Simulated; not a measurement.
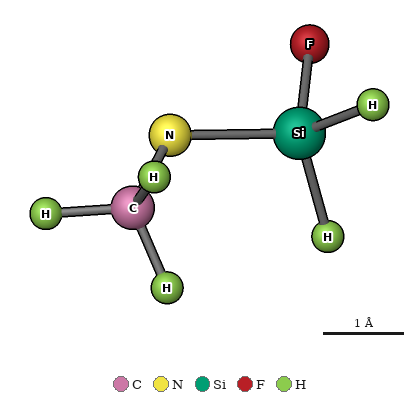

**Figure 1.** The structure as given in the input (ball-and-stick view, seen at a tilt).

## Single-point calculation of CH5FNSi

CH5FNSi, multiplicity 2, SMILES C[N][SiH2]F, computed with UKS PBE-QIDH (frozen core)/def2-TZVPP.

The geometry comes from this level: PBE0-D4/def2-TZVP.

## Input file
```yaml
crystal:
  periodic: [false, false, false]
  atoms:
    - {symbol: C, position_ang: [-0.122333, 1.358399, -0.362157]}
    - {symbol: N, position_ang: [-0.726885, 0.216460, 0.223315]}
    - {symbol: Si, position_ang: [0.073391, -1.298563, 0.391979]}
    - {symbol: F, position_ang: [-0.905884, -2.310355, 1.134523]}
    - {symbol: H, position_ang: [-0.651436, 2.275599, -0.086694]}
    - {symbol: H, position_ang: [0.949642, 1.477039, -0.146803]}
    - {symbol: H, position_ang: [-0.201060, 1.267949, -1.458668]}
    - {symbol: H, position_ang: [1.291752, -1.159167, 1.230414]}
    - {symbol: H, position_ang: [0.381214, -1.873461, -0.943010]}
basis:
  gaussian: {orbitals: def2-TZVPP}
magnetization: {spin_polarized: true, initial_magnetization: 1}
hamiltonian: {xc: {name: PBE-QIDH}}
```

Launched with:
```bash
dft run in.yaml --threads 4 --pin off --events-out ev --progress --plain --max-ram 10444MiB
```

## Log
```
Functional definition: PBE-QIDH
  name "PBE-QIDH"
  cite "Brémond, Sancho-García, Pérez-Jiménez & Adamo, J. Chem. Phys. 141, 031101 (2014) doi:10.1063/1.4890314"
  cite "Perdew, Burke & Ernzerhof, Phys. Rev. Lett. 77, 3865 (1996) doi:10.1103/PhysRevLett.77.3865"
  parameter a = 3^(-1/3)
  parameter c = 1/3
  exchange = (1 - a)*pbe_x + a*exact_x
  correlation = (1 - c)*pbe_c + c*(mp2_os + mp2_ss)
1212 factors; integrals over basis functions are off by at most 1.1e-3 eV
mean field evaluation 1: about -13182.1790 eV, gradient 3.0e1 eV
mean field evaluation 2: about -13182.1806 eV, gradient 3.0e1 eV
mean field evaluation 4: about -13186.4128 eV, gradient 2.7e0 eV
mean field evaluation 8: about -13186.5187 eV, gradient 1.5e-1 eV
mean field evaluation 16: about -13186.5190 eV, gradient 2.7e-3 eV
mean field evaluation 32: about -13186.3708 eV, gradient 1.7e0 eV
mean field -13186.51903814 eV, -484.5956365081 hartree, gradient 5.5e-6 eV, S^2 0.757774; 2 other end points of the search recorded, 0 dependent functions left out
8 core orbitals not correlated: weight in the atoms' cores, before any rotation towards them, 1.000 or more for the frozen orbitals, at most 0.000 for the correlated occupied ones
reference -13186.51904976 eV, -484.5956369351 hartree; 13, 12 occupied and 184, 185 virtual orbitals, 1212 factors
second order -21.78141627 eV of doubles, -0.00000000 eV of singles
Total energy: -13193.77952185 eV, -484.8624543631 hartree
```

## Summary

```json
{"quantity": "outcome", "value": "converged"}
{"quantity": "total energy", "value": "−13193.7795 eV"}
{"quantity": "mean-field energy", "value": "−13186.5190 eV"}
{"quantity": "⟨S²⟩", "value": "0.758"}
{"quantity": "SCF solution under orbital rotations", "value": "stable"}
{"quantity": "hardware", "value": "4 threads of Arm Neoverse V2, 23 GiB of memory available, shared host"}
{"quantity": "wall time", "value": "5.5 s (CPU time 20 s)"}
{"quantity": "peak memory", "value": "0.52 GiB"}
```
